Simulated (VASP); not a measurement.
# Where the states of PbS lie

Galena (PbS), cubic, space group Fm3̄m (No. 225), with a = 5.845 Å. Calculated in VASP with the LDA functional (10 × 10 × 10 k-points). The cell was relaxed with LDA. Zero is the Fermi level.

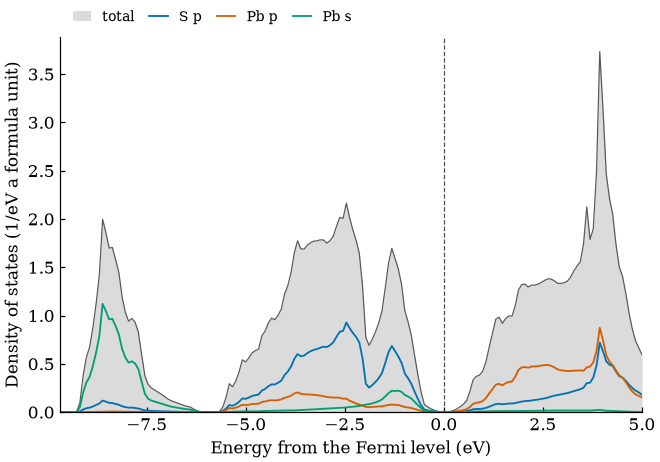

The density of states at the Fermi level is 1.5 × 10⁻⁵ per eV and formula unit. That is little: over the 2 eV below, the mean is 0.74, so the Fermi level sits in a dip. The filled states reach without a break from zero down to about −5.6 eV and hold 6 electrons a formula unit; taken together they are mainly S p (about 35 %). The next group, from −9.2 to −6.2 eV, holds 2 electrons: mostly Pb s (about 55 %). The run's other 12 electrons a formula unit lie deeper. The curves by orbital and the shares of the total count only what lies inside spheres round the atoms; the rest lies between them. No spin–orbit coupling is included, which for Pb changes the states noticeably.

The run (VASP, SCF and DOS, LDA, PbS, 2 atoms, k-mesh 10×10×10, cutoff 400 eV) took 16 s on 2 MPI ranks of AMD EPYC 7R43 (Zen 3), shared host.
